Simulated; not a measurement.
# From J_ij to an ordering temperature, by hand: CrClO

Given the computed couplings of CrClO, work out by hand what they imply, and check the program's own numbers.

Program: an electronic-structure code. Level of theory: PBE with U = 3.5 eV on Cr d; plane-wave spin-polarised DFT, collinear, PAW, exchange couplings from one run's states; PAW set soft_1. Results are calculated unless marked as measured.

## Step 1: Set-up

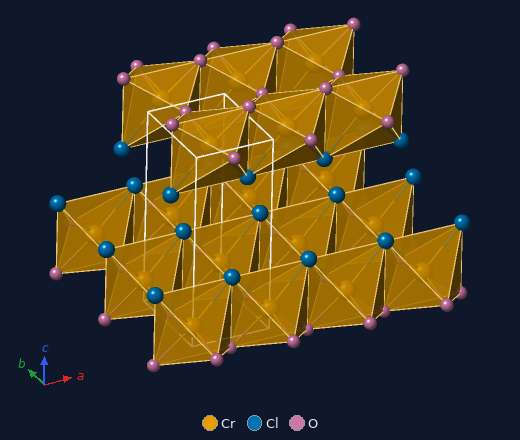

Start, viewed slightly off an axis; chromium orange, chlorine blue, oxygen pink. 3×2×1 cells are drawn. Some periodic images of atoms are drawn too.

## Step 2: The couplings

input.yaml reads:

```yaml
crystal:
  lattice:
    - [3.19007562, 0.0, 0.0]
    - [0.0, 3.86656054, 0.0]
    - [0.0, 0.0, 7.95246044]
  atoms:
    - { symbol: Cr, position: [0.0, 0.0, 0.10604032], spin: 2.5 }
    - { symbol: Cr, position: [0.5, 0.5, 0.89395968], spin: 2.5 }
    - { symbol: Cl, position: [0.0, 0.5, 0.68142194] }
    - { symbol: Cl, position: [0.5, 0.0, 0.31857806] }
    - { symbol: O, position: [0.5, 0.0, 0.9478179] }
    - { symbol: O, position: [0.0, 0.5, 0.0521821] }
magnetization:
  spin_polarized: true
kpoints:
  mp_grid: { grid: [8, 6, 4] }
  band_path:
    path:
      - [0.0, 0.0, 0.0]
      - [0.5, 0.0, 0.0]
      - [0.5, 0.5, 0.0]
      - [0.0, 0.5, 0.0]
      - [0.0, 0.0, 0.0]
      - [0.0, 0.0, 0.5]
      - [0.5, 0.0, 0.5]
    npoints: 11
hamiltonian:
  xc: pbe
  hubbard:
    sites: [{ species: Cr, l: d, u_eff: 3.5, starting_ns: occupation_matrices }]
    projectors: ortho-atomic
  pseudopotentials: { kind: paw, paw: { folder: soft_1 } }
scf:
  occupations: { method: fermi_dirac, width: 0.05 }
  lower_state_search: "off"
output:
  write_bands: true
  eigenstates:
    nscf_kmesh: { grid: [10, 10, 4] }
    top_band: c54
    exchange_couplings: { magnetic: [{ species: Cr }] }
checkpoint:
  read: ground.run
```

The run is started by

```
$ dft run input.yaml --threads 4 --pin off --max-ram 15360MiB --backend cpu --events-out ev --progress --plain --runs-dir out
```

Numbers of over 12 decimals in the logs are rounded to 6 here.

The program printed:

```text
[...]
k-point 0 ↑: bands = [... 23 lower, 3.7976, 3.8053, 3.9840, 4.7666, 4.8621, 5.5461, 5.8222, 7.8904, ... 5 higher]
  k-point 1 ↑: bands = [... 23 lower, 3.7821, 3.8250, 4.0204, 4.7317, 4.8263, 5.4492, 5.9085, 7.8485, ... 5 higher]
  k-point 2 ↑: bands = [... 23 lower, 3.7520, 3.8257, 4.0601, 4.6932, 4.7937, 5.3787, 5.9681, 7.8142, ... 5 higher]
  k-point 59 ↓: bands = [... 23 lower, 4.0753, 9.6960, 9.6960, 10.0665, 10.0665, 10.4358, 10.4358, 10.4427, ... 5 higher]
Occupation matrices written to <dir>
[key lines of the parts left out:]
SCF converged after 12 iterations
Magnetization: 6.0000 μB (30.0000 up, 24.0000 down)
Free energy (F): -10049.908918 eV
Fermi energy:    6.785746 eV
```

Run time: 8.2 min. Hardware: 4 threads of Intel Xeon Platinum 8375C at 2.90GHz (Ice Lake), shared host; peak memory 2.2 GiB; 32 min of CPU time.

This run about the ferromagnetic state, at constrained moments, gave the couplings below. The convention is E = −Σ J_ij e_i·e_j over ordered pairs of unit vectors, so every pair counts twice and J > 0 favours parallel moments. The Cr atoms that carry the moments see the same couplings, so one of them stands for all; s is +1 for neighbours whose moment is parallel in this state and −1 for opposed ones.

| distance (Å) | neighbours z | s | J (meV) |
| --- | --- | --- | --- |
| 3.02 | 4 | +1 | 2.61 |
| 3.19 | 2 | +1 | 1.54 |
| 3.87 | 2 | +1 | 6.02 |

Shells beyond 3.87 Å are left out: from this cut on the running sum stays, over the next shells, within 2.5 % of the sum out to 11.6 Å, so closeness to the program's value is partly built in; the exercise shows the formula.

## Step 3: Mean-field temperature

In mean field each spin sees h = 2 J₀ m along its own direction, with J₀ = Σ z s J (the 2 comes from counting each pair twice). For classical unit spins m = coth x − 1/x with x = h/k_BT, which is x/3 for small x, so order sets in at k_BT = 2 J₀/3.

| distance (Å) | z × s × J | term (meV) | running J₀ (meV) | 2 J₀/3k_B (K) |
| --- | --- | --- | --- | --- |
| 3.02 | 4 × (+1) × (2.61) | 10.4 | 10.4 | 80.8 |
| 3.19 | 2 × (+1) × (1.54) | 3.08 | 13.5 | 105 |
| 3.87 | 2 × (+1) × (6.02) | 12.0 | 25.6 | 198 |

With k_B = 0.08617 meV/K: T = 2 × 25.56 / (3 × 0.08617) = 198 K. The program, summing all shells, gives 196 K.

## Step 4: Energies of other orders

The energy of a collinear order is −Σ z s J a spin, with the signs s of that order. Summed by program over every pair out to 11.6 Å, against the free energies of self-consistent runs at a smearing of 0.05 eV (meV a magnetic atom, above «ferro ++»; q in fractions of the reciprocal vectors of the smallest cell):

| typed order | from the couplings | self-consistent | largest moment (μB) |
| --- | --- | --- | --- |
| antiferro q=(1/2,0,0) +−+− | 17.1 | 12.7 | 2.46 |
| antiferro +− | 21.4 | 16.2 | 2.46 |
| antiferro q=(0,1/2,0) +−+− | 35.0 | 30.7 | 2.45 |

## Step 5: What came out

```
J₀ from the table                     : 25.6 meV
mean-field temperature by hand        : 198 K
mean-field temperature of the program : 196 K
```

What this shows: The table gives J₀ = 25.6 meV and a mean-field temperature of 198 K, 0.72 % from the program's value. Summed by distance, the neighbours at 3.87 Å support the order most, with 12.0 meV. The couplings miss the energies of the other orders by up to 35 %; leaving out the last 1 Å of pairs moves the sums by up to 0.0109 meV. Couplings as large as those listed do not join the spins in all three directions, so the real order hangs on weaker ones, and an isotropic model of layers or chains alone would not order above 0 K. Fluctuations lower the estimate: 80.4 K by Tyablikov, against 196 K in mean field.

Caveats: This exercise is set only for crystals whose listed pairs give the program's mean-field value within 4 %, so that agreement is no test of the method. Temperatures are for classical spins of fixed length. The cell is a computed entry of a database, at its computed volume; whether it is the phase that this substance takes at low temperature was not checked, so the results belong to this structure alone. Left out of this account: 1 Monte Carlo run that failed a check (kept pairs that miss the full mean field or do not join the spins in all directions, a cold end out of equilibrium, or a doubtful anisotropy). The program's own search for lower states was off in the run that this rests on.

[Logs and program files are shortened in this print: banners, set-up blocks, solver, clock and traceback lines can be left out without a mark of their own.]

[Logs are printed without paths, hosts, clocks, repeated set-up lines and the standing remarks that a program may print on its own settings, such as how far it seeks lower states.]

[Hosts, paths, dates, database ids (printed as entryN), source tags and the programs' standing remarks are cut or masked in the printed files.]

[Where a cell is said to come from a database of computed structures, the database is the Materials Project.]
